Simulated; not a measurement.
# Quasiparticle gap of SnS (puckered monolayer (GeS type))

Wanted: the fundamental gap of SnS (puckered monolayer (GeS type)) with a many-body correction, and what it costs.

Calculated with an electronic-structure code; PBE, then G0W0 on it, plane waves, PAW.

**The experiments to reproduce.**

- Gap 1.95 eV: optical gap from PL emission peak; micro-photoluminescence, 543 nm excitation; 300 K; monolayer (liquid-exfoliated sheets drop-cast on SiO2) on SiO2 (“Liquid Phase Isolation of SnS Monolayers with Enhanced Optoelectronic Properties”, 2022, pmc:9951343).

This is a report of a sequence of runs, with most program output left out.

## Step 1: The structure

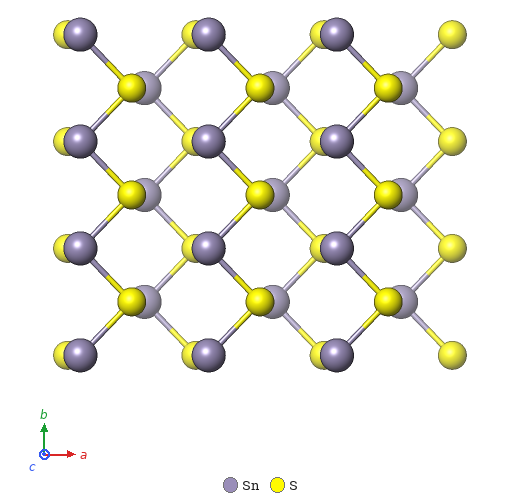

The starting structure, seen from above (tin purple, sulfur yellow). 3×3×1 cells are drawn. Some periodic images of atoms are drawn too.

The cell holds 4 atoms: 2 Sn and 2 S. Cell: a = 4.371 Å, b = 3.642 Å, c = 32.100 Å, α = 90.0°, β = 90.0°, γ = 90.0°. Vacuum lies along c.

The start is a generated structure, not a measured one. The Coulomb interaction is cut off across the vacuum.

## Step 2: Relaxation

A relaxation at this level of theory: leftover forces would pass straight into the levels.

This step: DFT, PBE, plane waves, PAW; PAW set soft_1.

File input.yaml:

```yaml
crystal:
  lattice:
    - [4.37095386, 0.0, 0.0]
    - [0.0, 3.64246155, 0.0]
    - [0.0, 0.0, 32.1]
  atoms:
    - { symbol: Sn, position: [0.1, 0.0, 0.5378241075] }
    - { symbol: S, position: [0.5, 0.5, 0.5317722503] }
    - { symbol: Sn, position: [0.6, 0.5, 0.4621758925] }
    - { symbol: S, position: [0.0, 0.0, 0.4682277497] }
  periodic: [true, true, false]
kpoints:
  mp_grid: { grid: [6, 6, 1] }
hamiltonian:
  xc: pbe
  pseudopotentials: { kind: paw, paw: { folder: soft_1 } }
scf:
  occupations: { method: fermi_dirac, width: 0.02 }
relax:
  f_tol: 0.01
  max_steps: 100
  cell: {}
```

Started as:

```sh
$ dft run input.yaml --threads 3 --pin off --max-ram 92160MiB --backend cuda --events-out ev --progress --plain --runs-dir out --devices 1 --max-vram 13GiB
```

Elapsed: 16 s, on 1 × NVIDIA H100 80GB HBM3 (shared by 6 runs) with 3 threads of AMD EPYC 7R13 (Zen 3), shared host; peak memory 1.1 GiB.

Step by step:

```csv
step,energy less that of the first step (eV),largest force component (eV/Å),volume (Å³)
1,0.0000,4.0362,511.07
2,-1.2952,0.6838,532.73
3,-1.4444,0.2595,558.19
4,-1.4798,0.0476,573.68
5,-1.4865,0.0252,568.73
6,-1.4878,0.0148,564.38
7,-1.4887,0.0095,565.32
8,-1.4887,0.0207,563.74
9,-1.4889,0.0021,564.34
10*,-1.4907,0.0019,564.34
```

Relaxation steps marked * repeat the geometry before them on a plane-wave basis chosen anew for their cell, so energy and pressure can jump there. Relaxation step 8 was tried and not accepted.

Forces are held to the 4 operations that the run works with; a distortion that breaks them can't arise in this run.

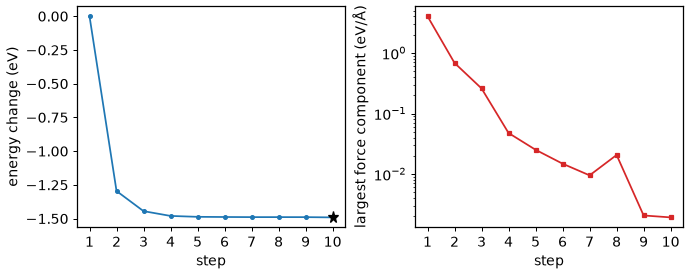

Energy and largest force along the relaxation. Stars mark steps on a basis chosen anew.

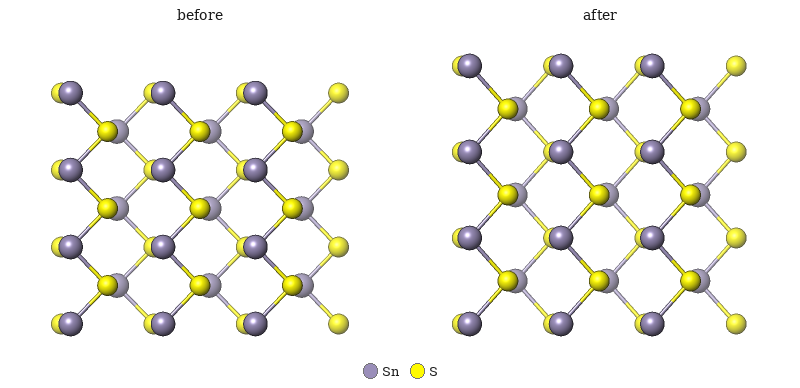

The structure before and after the relaxation, drawn at the same scale.

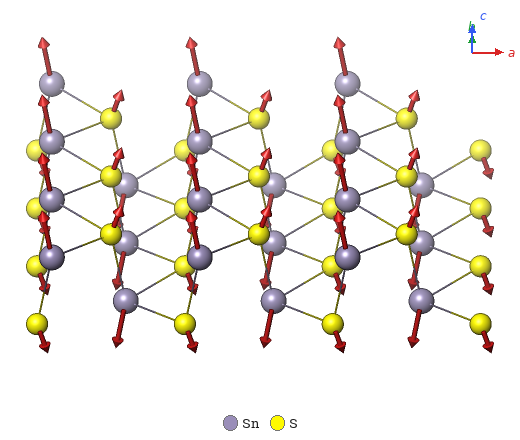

Displacements in the relaxation, exaggerated, measured against the changing cell; the longest in the cell stands for 0.22 Å. 3×3×1 cells are drawn. Some periodic images of atoms are drawn too.

```csv
cell as run,before,after,change
a (Å),4.371,4.320,-1.2 %
b (Å),3.642,4.069,+11.7 %
```

The atoms that moved most (Å, along periodic axes as changes of fractional coordinates times the final cell, across vacuum about the mean position):

```csv
atom,dx,dy,dz,length
Sn3,-0.040,0.000,-0.213,0.217
Sn1,-0.040,0.000,0.213,0.217
S2,0.040,0.000,0.121,0.128
S4,0.040,0.000,-0.121,0.128
```

The relaxed structure:

```xyz
4
Lattice="4.3205 0.0000 0.0000 0.0000 4.0692 0.0000 0.0000 0.0000 32.1000" Properties=species:S:1:pos:R:3
Sn    0.3924    0.0000   17.4776
S     2.1999    2.0346   17.1913
Sn    2.5526    2.0346   14.6224
S     0.0396    0.0000   14.9087
```

## Step 3: The PBE band structure

Levels along a band path, at the cheap level, show where the edges lie and whether the meshes to come will hold them.

The cell differs from the one that the last finished run ended in (c 32.100 → 28.900 Å).

File input.yaml:

```yaml
crystal:
  lattice:
    - [4.3204508104, 0.0, 0.0]
    - [0.0, 4.0691825587, 0.0]
    - [0.0, 0.0, 28.9]
  atoms:
    - { symbol: Sn, position: [0.0908277347, 0.0, 0.5493974955] }
    - { symbol: S, position: [0.5091722653, 0.5, 0.5394904104] }
    - { symbol: Sn, position: [0.5908277347, 0.5, 0.4506025045] }
    - { symbol: S, position: [0.0091722653, 0.0, 0.4605095896] }
  periodic: [true, true, false]
kpoints:
  mp_grid: { grid: [4, 6, 1] }
  band_path:
    path: [[0, 0, 0], [0.5, 0, 0], [0.5, 0.5, 0], [0, 0.5, 0], [0, 0, 0]]
    npoints: 10
hamiltonian:
  xc: pbe
  pseudopotentials: { kind: paw, paw: { folder: soft_1 } }
scf:
  occupations: { method: fermi_dirac, width: 0.02 }
  n_extra_bands: 5
output:
  eigenvalues: true
  forces: true
  stress: true
  write_density: true
  write_potential: true
  elf: true
  volumetric_format: npy
```

Run time: 5.4 s. Hardware: 1 × NVIDIA H100 80GB HBM3 (shared by 6 runs) with 3 threads; peak memory 1.1 GiB.

This step gave:

| Property | Result |
| --- | --- |
| filled bands | 20 |
| gap | 1.489 eV |
| valence top at | k = (0.400, 0.000, 0.000) |
| conduction bottom at | k = (0.000, 0.400, 0.000) |
| least direct gap | 1.619 eV |
| cell height | 28.90 Å |
| thickness between outer atoms | 2.855 Å |
| ionisation potential (top face) | 4.642 eV |
| electron affinity (top face) | 3.153 eV |

The gap is indirect, with the least direct gap 0.13 eV higher.

The electronic bands at the labelled points (eV, zero at the top of the highest nominally filled band):

```csv
point,band 17,band 18,band 19,band 20,band 21,band 22,band 23,band 24
Γ,-2.96,-1.70,-1.68,-0.16,1.72,3.40,3.80,4.10
X,-1.84,-1.84,-0.30,-0.30,1.95,1.95,3.09,3.09
S,-3.19,-3.19,-1.45,-1.45,3.63,3.63,4.50,4.50
Y,-1.84,-1.84,-0.53,-0.53,1.78,1.78,2.80,2.80
Γ,-2.96,-1.70,-1.68,-0.16,1.72,3.40,3.80,4.10
```

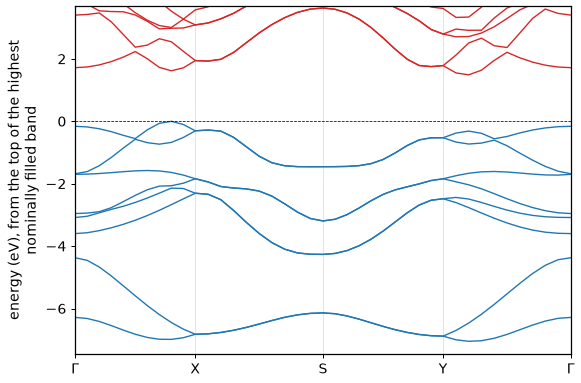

Electronic bands along the path; lines of filled and empty bands in two colours.

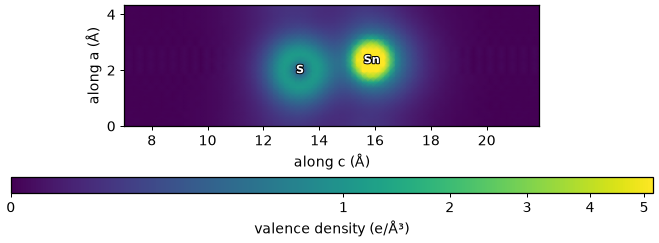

Valence density in the ca plane at fractional y = 0.000, with atoms of Sn and S within 0.2 Å of it. It is the smooth field of the valence electrons, not physical close to the nuclei. The map starts off the cell's origin, so that atoms lie inside it. The colour scale is stretched toward low values. The far vacuum is left out of the map.

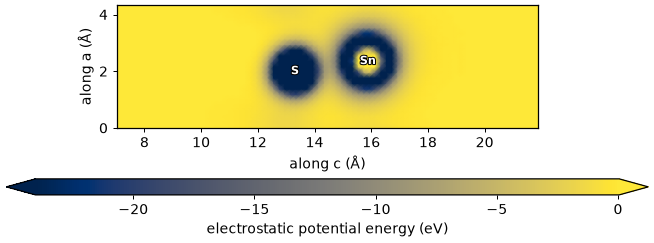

Electrostatic potential energy in the ca plane at fractional y = 0.000, with atoms of Sn and S within 0.2 Å of it. With pseudopotentials it is smooth inside the atoms' cores, unlike the true potential. The map starts off the cell's origin, so that atoms lie inside it. The far vacuum is left out of the map.

## Step 4: One-shot GW

G0W0 replaces the xc potential by the self-energy, built once from these orbitals. Only a window of levels is corrected, while the sums run over the empty bands that the input names. This step takes PAW set soft_1 files.

This step: G0W0 on PBE, plane waves, PAW; PAW set soft_1.

input.yaml, the sections that differ from step 3:

```yaml
kpoints:
  mp_grid: { grid: [6, 6, 1] }
scf:
  occupations: { method: fixed }
  convergence: { dr2_threshold: 1.0e-10 }
gw:
  n_empty_bands: 1331
  ecut_chi: 110.0
  qp_bands: [v2, c2]
  qp_kpoints: band_edges
  screening: { model: contour_deformation }
# crystal, hamiltonian: as in step 3
# output: removed
```

Elapsed: 2.6 min, on 1 × NVIDIA H100 80GB HBM3 (shared by 6 runs) with 3 threads; peak memory 8.4 GiB; 4.1 min of CPU time.

This step gave:

```
bands summed                                 : 1351
plane waves in the screening matrix          : 1329
q-points in the mesh                         : 36
G0W0 gap on the mesh                         : 2.741 eV
k of the valence top                         : 0.3333, 0, 0
k of the conduction bottom                   : 0, 0, 0
starting gap on the mesh                     : 1.840 eV
Z at the valence top                         : 0.7258
Z at the conduction bottom                   : 0.7683
least direct G0W0 gap on the computed points : 2.845 eV
```

The gap on the mesh goes from 1.84 eV to 2.74 eV, a correction of +0.90 eV. Between the two edge states, bare exchange in place of the xc potential would open the gap by 4.84 eV, and correlation takes back 3.94 eV. The start differs from the 1.49 eV found before because this mesh misses an edge.

Limits: finite bands, cutoff and mesh; coarse mesh for a sheet; no spin-orbit coupling. v1 is the top filled band, c1 the lowest empty one. The levels before and after the correction (eV, zero at the valence-band top of each column):

```csv
,conduction bottom,valence top
Kohn-Sham,1.84,0.00
G0W0,2.74,0.00
```

```csv
,level,occupation,energy (eV)
Kohn-Sham,Γ v2,2,-1.558
Kohn-Sham,Γ v1,2,-0.038
Kohn-Sham,Γ c1,0,1.840
Kohn-Sham,Γ c2,0,3.526
Kohn-Sham,(0.333 0 0) v2,2,-0.605
Kohn-Sham,(0.333 0 0) v1,2,0.000
Kohn-Sham,(0.333 0 0) c1,0,1.926
Kohn-Sham,(0.333 0 0) c2,0,2.706
G0W0,Γ v2,2,-1.631
G0W0,Γ v1,2,-0.119
G0W0,Γ c1,0,2.741
G0W0,Γ c2,0,4.443
G0W0,(0.333 0 0) v2,2,-0.718
G0W0,(0.333 0 0) v1,2,0.000
G0W0,(0.333 0 0) c1,0,2.845
G0W0,(0.333 0 0) c2,0,3.671
```

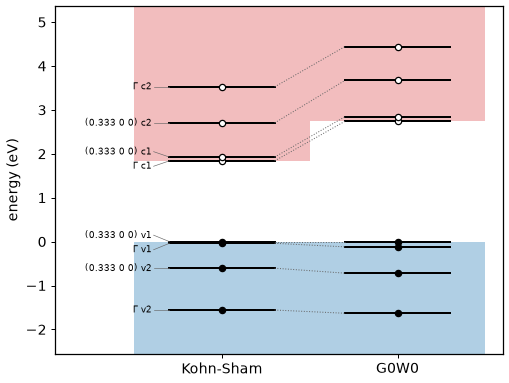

Levels before and after the correction. Shaded: valence and conduction bands. Filled marks are occupied levels, open marks empty ones.

How the two edges are built up, in eV (the quasiparticle level is the starting level plus Σx plus Σc less Vxc):

```csv
run,edge,start,Σx,Σc,Vxc,Z,QP
G0W0,valence top,-4.76,-16.65,0.91,-15.13,0.73,-5.38
G0W0,conduction bottom,-2.92,-5.39,-3.03,-8.71,0.77,-2.64
```

## Step 5: What spin-orbit coupling does to the gap

The many-body steps leave out spin-orbit coupling, so its effect is taken from a two-component run, with twice the bands.

This step: DFT, PBE with spin-orbit coupling, plane waves, PAW; PAW set soft_1.

File input.yaml:

```yaml
crystal:
  lattice:
    - [4.3204508104, 0.0, 0.0]
    - [0.0, 4.0691825587, 0.0]
    - [0.0, 0.0, 28.9]
  atoms:
    - { symbol: Sn, position: [0.0908277347, 0.0, 0.5493974955] }
    - { symbol: S, position: [0.5091722653, 0.5, 0.5394904104] }
    - { symbol: Sn, position: [0.5908277347, 0.5, 0.4506025045] }
    - { symbol: S, position: [0.0091722653, 0.0, 0.4605095896] }
  periodic: [true, true, false]
kpoints:
  mp_grid: { grid: [6, 6, 1] }
  band_path:
    path: [[0, 0, 0], [0.5, 0, 0], [0.5, 0.5, 0], [0, 0.5, 0], [0, 0, 0]]
    npoints: 10
hamiltonian:
  xc: pbe
  pseudopotentials: { kind: paw_fr, paw: { folder: soft_1 } }
scf:
  occupations: { method: fixed }
  n_extra_bands: 10
magnetization:
  noncollinear: true
  spin_orbit: true
output:
  eigenvalues: true
  forces: true
  stress: true
```

Run time: 11 s. Hardware: 1 × NVIDIA H100 80GB HBM3 (shared by 6 runs) with 3 threads; peak memory 1.7 GiB; 15 s of CPU time.

This step gave:

- filled bands: 40
- gap: 1.414 eV
- valence top at: k = (0.400, 0.000, 0.000)
- conduction bottom at: k = (0.000, 0.400, 0.000)
- least direct gap: 1.582 eV
- cell height: 28.90 Å
- thickness between outer atoms: 2.855 Å
- ionisation potential (top face): 4.647 eV
- electron affinity (top face): 3.233 eV

The gap stands −0.08 eV against PBE.

With spin-orbit coupling the PBE gap goes from 1.489 eV to 1.414 eV, a change of −0.075 eV, read at the same corners and edge points and on the mesh. Added to the G0W0 gap, 2.741 eV, it gives 2.665 eV.

## Step 6: Summary of results

| Property | Result |
| --- | --- |
| PBE gap | 1.49 eV, indirect |
| G0W0 gap on the mesh | 2.74 eV, from k = (0.333, 0.000, 0.000) to k = Γ |
| with the spin-orbit change | 2.67 eV |
| GW settings | 6×6×1 mesh, 1331 empty bands, screening to 110 eV, PAW set soft_1 files |
| known limits | not at the basis limit; coarse mesh for a sheet |

What this shows: The starting gap on the GW mesh lies 0.35 eV above that of the first step, which used other files or more points, so the gap over the zone is lower by roughly that much. G0W0 changes the gap by +0.90 eV, from 1.84 eV to 2.74 eV on the mesh: the valence edge shifts by −0.62 eV and the conduction edge by +0.28 eV on the run's own scale; in a sheet such absolute shifts are far from their band limit. Z is 0.73 and 0.77 at the edges, as usual for well-defined quasiparticles. The GW step took 2.6 min, about 29 times the 5.4 s of the PBE step. The run is at finite bands, cutoff and mesh; with a second rung (638 bands and 66 eV gave 2.61 eV, 1351 bands and 110 eV 2.74 eV), a line in one over the bands estimates the limit at 2.86 eV on this mesh. The mesh in the plane is coarse for a sheet; gap and any exciton binding can still move on denser ones.

[Paths, hosts, dates, memory and timing lines, banners, echoed tables and standing remarks are left out of the program output.]

[Logs are printed without paths, hosts, clocks, repeated set-up lines and the standing remarks that a program may print on its own settings, such as how far it seeks lower states.]

[Runs of the session that timed out or met a known fault of the program may be left out.]

[Cells called generated may have been cut or substituted from an entry of the Crystallography Open Database or the Materials Project.]

[Hosts, paths, dates, database ids (printed as entryN), source tags and the programs' standing remarks are cut or masked in the printed files.]
